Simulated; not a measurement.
# Al2Cl4F2: geometry relaxation

System: Al2Cl4F2, SMILES [Cl][Al-]1([Cl])[F+][Al-]([Cl])([Cl])[F+]1.
Method: RKS PBE0-D4/def2-TZVP.

The geometry: GFN2-xTB start. Figures and captions count atoms from 1; the log counts them from 0 in places.

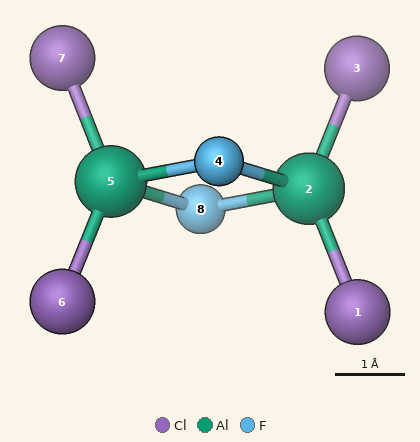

*The structure as given in the input (ball-and-stick view, seen at a tilt; atoms are numbered from 1 in the order of the input). Sticks mark near contacts.*

Bond lengths as drawn: Al–Cl 2.01 Å and Al–F 1.86 to 1.87 Å.

**The input**
```yaml
crystal:
  periodic: [false, false, false]
  atoms:
    - {symbol: Cl, position_ang: [-0.967140, -2.152090, 1.653320]}
    - {symbol: Al, position_ang: [0.383360, -1.358380, 0.391050]}
    - {symbol: Cl, position_ang: [2.118040, -1.889810, -0.478190]}
    - {symbol: F, position_ang: [0.584440, 0.431060, 0.901680]}
    - {symbol: Al, position_ang: [-0.382910, 1.358280, -0.391130]}
    - {symbol: Cl, position_ang: [-2.116740, 1.895180, 0.478360]}
    - {symbol: Cl, position_ang: [0.969200, 2.147300, -1.654660]}
    - {symbol: F, position_ang: [-0.588250, -0.431540, -0.900420]}
basis:
  gaussian: {orbitals: def2-TZVP}
hamiltonian: {xc: pbe0, dispersion: d4}
relax: {f_tol: 0.005, max_steps: 150}
```

Hardware: 4 threads of Intel Xeon @ 2.50GHz, 15 GiB of memory available, shared host.

Run as:
```bash
dft run in.yaml --threads 4 --pin off --events-out ev --progress --plain --max-ram 11315MiB
```

**Log**
```
Functional definition: PBE0
  name "PBE0"
  cite "Adamo & Barone, J. Chem. Phys. 110, 6158 (1999) doi:10.1063/1.478522"
  cite "Perdew, Burke & Ernzerhof, Phys. Rev. Lett. 77, 3865 (1996) doi:10.1103/PhysRevLett.77.3865"
  parent pbe
  parameter a = 0.25
  parameter kappa = 0.804
  parameter beta = 0.06672455060314922
  exchange = (1 - a)*pbe_x(kappa = kappa, mu = beta*pi^2/3) + a*exact_x
  correlation = pbe_c(beta = beta)
1942 factors; their error is unknown
mean field evaluation 1: about -68704.6050 eV, gradient 4.8e1 eV
mean field evaluation 2: about -68702.4452 eV, gradient 6.5e1 eV
mean field evaluation 4: about -68707.9776 eV, gradient 1.1e0 eV
mean field evaluation 8: about -68707.9796 eV, gradient 9.2e-3 eV
mean field evaluation 16: about -68708.1723 eV, gradient 5.7e-5 eV
mean field -68708.17231690 eV, -2524.9787605742 hartree, gradient 5.7e-5 eV, S^2 0.000000; 0 other end points of the search recorded, 0 dependent functions left out
the calculation of the forces begins
reference -68708.17235389 eV, -2524.9787619334 hartree; 56, 56 occupied and 228, 228 virtual orbitals, 1942 factors
relax step   1: F+E_penalty+E_count = -68708.49117502 eV  Δ(F+E_penalty+E_count) = +0.000e0 eV  max|allowed force component| = 2.623e0 eV/Å  Δτ_max = 0.0000 Å  (28 SCF iters, accepted)
these checks for a lower state are left out or cut short: starts, cluster_reference, orbital_swaps, neighbouring_geometries, increment
1942 factors; their error is unknown
mean field -68708.52907457 eV, -2524.9918711766 hartree, gradient 2.1e-5 eV, S^2 0.000000; 0 other end points of the search recorded, 0 dependent functions left out
the calculation of the forces begins
reference -68708.52911171 eV, -2524.9918725414 hartree; 56, 56 occupied and 228, 228 virtual orbitals, 1942 factors
relax step   2: F+E_penalty+E_count = -68708.83738117 eV  Δ(F+E_penalty+E_count) = -3.462e-1 eV  max|allowed force component| = 6.912e-1 eV/Å  Δτ_max = 0.1372 Å  (29 SCF iters, accepted)
these checks for a lower state are left out or cut short: starts, cluster_reference, orbital_swaps, neighbouring_geometries, increment
1942 factors; their error is unknown
mean field -68708.59083669 eV, -2524.9941408928 hartree, gradient 2.4e-5 eV, S^2 0.000000; 0 other end points of the search recorded, 0 dependent functions left out
the calculation of the forces begins
reference -68708.59087387 eV, -2524.9941422592 hartree; 56, 56 occupied and 228, 228 virtual orbitals, 1942 factors
relax step   3: F+E_penalty+E_count = -68708.89948620 eV  Δ(F+E_penalty+E_count) = -6.211e-2 eV  max|allowed force component| = 2.664e-1 eV/Å  Δτ_max = 0.0515 Å  (28 SCF iters, accepted)
these checks for a lower state are left out or cut short: starts, cluster_reference, orbital_swaps, neighbouring_geometries, increment
1942 factors; their error is unknown
mean field evaluation 32: about -68708.4029 eV, gradient 1.2e0 eV
mean field -68708.59734659 eV, -2524.9943801272 hartree, gradient 2.0e-5 eV, S^2 0.000000; 0 other end points of the search recorded, 0 dependent functions left out
the calculation of the forces begins
reference -68708.59738374 eV, -2524.9943814926 hartree; 56, 56 occupied and 228, 228 virtual orbitals, 1942 factors
relax step   4: F+E_penalty+E_count = -68708.90798737 eV  Δ(F+E_penalty+E_count) = -8.501e-3 eV  max|allowed force component| = 2.979e-2 eV/Å  Δτ_max = 0.0135 Å  (30 SCF iters, accepted)
these checks for a lower state are left out or cut short: starts, cluster_reference, orbital_swaps, neighbouring_geometries, increment
1942 factors; their error is unknown
mean field -68708.59757240 eV, -2524.9943884257 hartree, gradient 1.1e-5 eV, S^2 0.000000; 0 other end points of the search recorded, 0 dependent functions left out
the calculation of the forces begins
reference -68708.59760956 eV, -2524.9943897913 hartree; 56, 56 occupied and 228, 228 virtual orbitals, 1942 factors
relax step   5: F+E_penalty+E_count = -68708.90805482 eV  Δ(F+E_penalty+E_count) = -6.746e-5 eV  max|allowed force component| = 1.657e-3 eV/Å  Δτ_max = 0.0039 Å  (24 SCF iters, accepted)
```

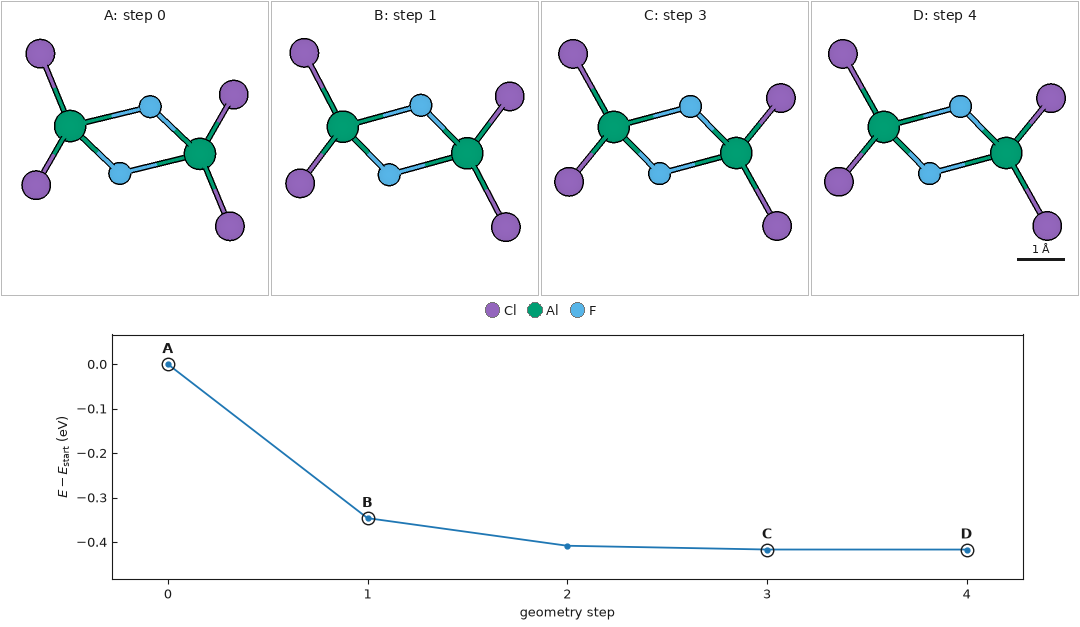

*Frames of the relaxation (ball-and-stick view, seen at a tilt) above the curves, on which the letters mark them (the first geometry is step 0 here and step 1 in the log).*

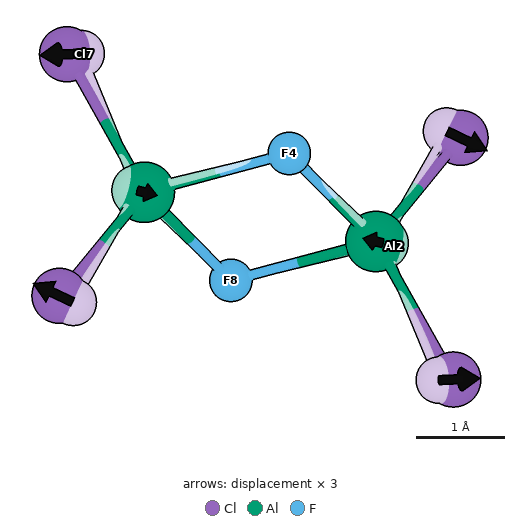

*Start (faint) and end (solid) with the displacements as black arrows, magnified 3 times (ball-and-stick view, seen at a tilt). The two geometries are laid on each other by the best rigid fit.*

The largest moves after the best rigid fit, 0.18 Å, are those of Cl1, Cl3, Cl6 and Cl7. By element the largest moves are Cl 0.18 Å, Al 0.08 Å, F 0.01 Å. Distances before and after: Al2–F4 1.872 → 1.808 Å, Al2–F8 1.863 → 1.807 Å, Al2–Cl3 2.012 → 2.066 Å. Among the angles that change: Cl6–Al5–Cl7 138.2° → 124.2°, F4–Al5–Cl6 106.3° → 111.0°, F4–Al5–F8 76.7° → 80.4°. The energy falls by 0.417 eV in 4 geometry steps. The largest force component goes from 2.6 to 0.0017 eV/Å. (Atoms are counted from 1 in the order of the input.)

```
1942 factors; their error is unknown
mean field -68708.59757240 eV, -2524.9943884257 hartree, gradient 1.1e-5 eV, S^2 0.000000; 1 other end points of the search recorded, 0 dependent functions left out
the calculation of the forces begins
reference -68708.59760956 eV, -2524.9943897913 hartree; 56, 56 occupied and 228, 228 virtual orbitals, 1942 factors
Total energy: -68708.90809198 eV, -2525.0057998098 hartree
Atom 0 at    -0.879654    -2.300980     1.667430 Å, force    -0.001082    -0.000435     0.000873 eV/Å
Atom 1 at     0.363236    -1.279100     0.371672 Å, force     0.000654     0.001652     0.000916 eV/Å
Atom 2 at     2.116507    -2.049389    -0.403424 Å, force     0.001075    -0.000483    -0.000634 eV/Å
Atom 3 at     0.590867     0.431967     0.908402 Å, force     0.000059    -0.001598    -0.000234 eV/Å
Atom 4 at    -0.363447     1.279092    -0.371513 Å, force    -0.000286    -0.001657    -0.000912 eV/Å
Atom 5 at    -2.116264     2.051328     0.402616 Å, force    -0.001250     0.000275     0.000763 eV/Å
Atom 6 at     0.880694     2.299126    -1.667554 Å, force     0.000917     0.000669    -0.000710 eV/Å
Atom 7 at    -0.591940    -0.432045    -0.907618 Å, force    -0.000088     0.001577    -0.000062 eV/Å
Dipole moment:    -0.000306    -0.000009     0.000212 e Å
```

**Trajectory as extended XYZ (Å, eV, eV/Å), 5 frames, from step=1 to step=5**
```
8
Properties=species:S:1:pos:R:3:forces:R:3 step=1 energy=-68708.49118
Cl   -0.9671   -2.1521    1.6533   -0.5594  -0.7567   0.7276
Al    0.3834   -1.3584    0.3911   -0.7426   2.6228  -0.7476
Cl    2.1180   -1.8898   -0.4782    0.9583  -0.6278  -0.3217
F     0.5844    0.4311    0.9017   -0.0718  -0.0816  -0.1229
Al   -0.3829    1.3583   -0.3911    0.7111  -2.6201   0.7532
Cl   -2.1167    1.8952    0.4784   -0.9419   0.6260   0.3121
Cl    0.9692    2.1473   -1.6547    0.5613   0.7542  -0.7275
F    -0.5883   -0.4315   -0.9004    0.0850   0.0833   0.1267
8
Properties=species:S:1:pos:R:3:forces:R:3 step=2 energy=-68708.83738
Cl   -0.9201   -2.2773    1.6820    0.2060   0.0601  -0.1606
Al    0.3678   -1.3011    0.3760   -0.1616   0.6068  -0.1611
Cl    2.1421   -2.0175   -0.4342   -0.2283   0.0223   0.1392
F     0.6094    0.4491    0.9386   -0.4425  -0.3593  -0.6849
Al   -0.3682    1.3008   -0.3756    0.1551  -0.6055   0.1556
Cl   -2.1409    2.0224    0.4336    0.2294  -0.0249  -0.1401
Cl    0.9219    2.2730   -1.6825   -0.2060  -0.0587   0.1608
F    -0.6120   -0.4495   -0.9377    0.4479   0.3592   0.6912
8
Properties=species:S:1:pos:R:3:forces:R:3 step=3 energy=-68708.89949
Cl   -0.8818   -2.3098    1.6734    0.0626   0.0526  -0.0674
Al    0.3642   -1.2885    0.3721   -0.0429   0.1962  -0.0394
Cl    2.1243   -2.0555   -0.4043   -0.0914   0.0394   0.0386
F     0.5967    0.4376    0.9186   -0.1692  -0.1474  -0.2635
Al   -0.3646    1.2883   -0.3718    0.0411  -0.1952   0.0358
Cl   -2.1233    2.0595    0.4033    0.0905  -0.0401  -0.0385
Cl    0.8836    2.3062   -1.6738   -0.0632  -0.0524   0.0680
F    -0.5990   -0.4379   -0.9175    0.1724   0.1469   0.2664
8
Properties=species:S:1:pos:R:3:forces:R:3 step=4 energy=-68708.90799
Cl   -0.8817   -2.2981    1.6674   -0.0026  -0.0097   0.0059
Al    0.3632   -1.2798    0.3716   -0.0056   0.0298  -0.0049
Cl    2.1170   -2.0460   -0.4052    0.0074  -0.0092  -0.0010
F     0.5908    0.4320    0.9084   -0.0003  -0.0032  -0.0008
Al   -0.3635    1.2797   -0.3715    0.0072  -0.0291   0.0063
Cl   -2.1166    2.0483    0.4043   -0.0075   0.0087   0.0009
Cl    0.8829    2.2960   -1.6676    0.0022   0.0098  -0.0058
F    -0.5920   -0.4321   -0.9075   -0.0007   0.0029  -0.0006
8
Properties=species:S:1:pos:R:3:forces:R:3 step=5 energy=-68708.90806
Cl   -0.8797   -2.3010    1.6674   -0.0011  -0.0004   0.0009
Al    0.3632   -1.2791    0.3717    0.0007   0.0017   0.0009
Cl    2.1165   -2.0494   -0.4034    0.0011  -0.0005  -0.0006
F     0.5909    0.4320    0.9084    0.0001  -0.0016  -0.0002
Al   -0.3634    1.2791   -0.3715   -0.0003  -0.0017  -0.0009
Cl   -2.1163    2.0513    0.4026   -0.0013   0.0003   0.0008
Cl    0.8807    2.2991   -1.6676    0.0009   0.0007  -0.0007
F    -0.5919   -0.4320   -0.9076   -0.0001   0.0016  -0.0001
```

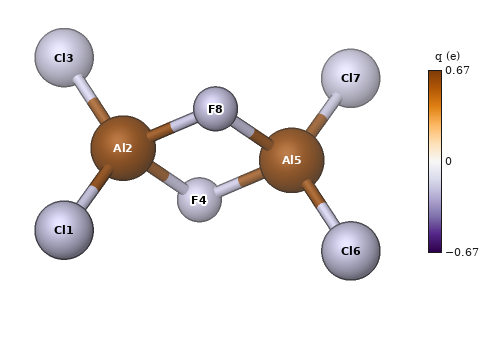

*Mulliken charges, as the colour of each atom (ball-and-stick view, seen at a tilt; atoms are numbered from 1 in the order of the input).*

By element: Cl −0.21, Al +0.64 and F −0.22 e.

**Key numbers**

```tsv
quantity	value
outcome	converged
total energy	−68708.9081 eV
mean-field energy	−68708.5976 eV
dispersion energy	−0.3105 eV
SCF solution under orbital rotations	stable
largest force (length of the vector) at the end	0.002 eV/Å
dipole moment	0.00 D
wall time	51 s (CPU time 3.2 min)
peak memory	1.4 GiB
```
